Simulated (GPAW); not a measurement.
# The O K edge of BaTiO₃

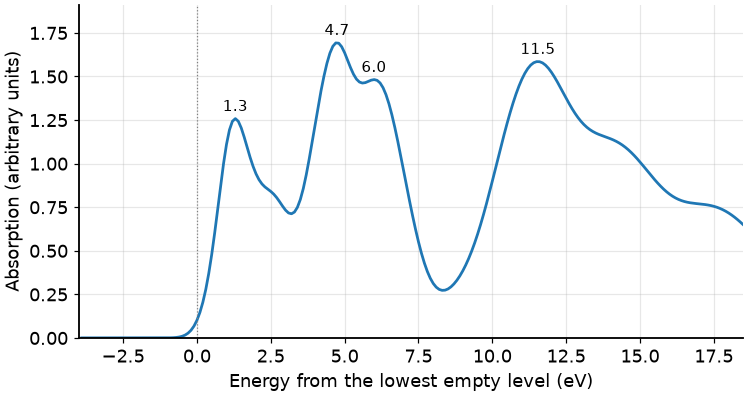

Barioperovskite (BaTiO₃) (space group Amm2, No. 38), a = 3.986 Å, b = 5.674 Å and c = 5.690 Å. The nearest neighbours of the O atom in question are two Ti at 1.93 to 2.09 Å. GPAW gave the spectrum, with LDA+U and dipole transitions into the empty bands. One of the 10 atoms of the repeated cell carries a full core hole. Each line is drawn as a Gaussian of 0.9 eV full width that widens to 3.5 eV at 25 eV.

The dipole rule lets the 1s electron go into empty p states of the O atom alone. The curve peaks 4.7 eV above the lowest empty level, with others at 1.3 eV, 6.0 eV and 11.5 eV. The maximum at 1.3 eV comes from O 2p character mixed into the empty d states of the Ti neighbours, which lie lowest in such a compound. Half of the greatest height is reached at 0.8 eV. Only 5.7 Å part a hole from its images, so a larger cell could change the shape somewhat. This is one of two inequivalent O sites, and a measured spectrum would be the sum over all. BaTiO₃ takes this structure only under other conditions, such as another temperature or pressure, or with additions.

Unless a measurement is named, the values are calculated.

Wall times of the underlying runs (GPAW, LDA+U, BaTiO3, cutoff 500 eV), all on 4 MPI ranks of Arm Neoverse V1, shared host:

| run | atoms | k-mesh | spectrum's k-mesh | empty bands | core hole | wall time |
| --- | --- | --- | --- | --- | --- | --- |
| SCF | 5 | 6×6×6 | – | – | – | 24 s |
| core-level spectrum | 10 | 5×5×5 | 6×6×6 | 90 | FCH | 5.3 min |
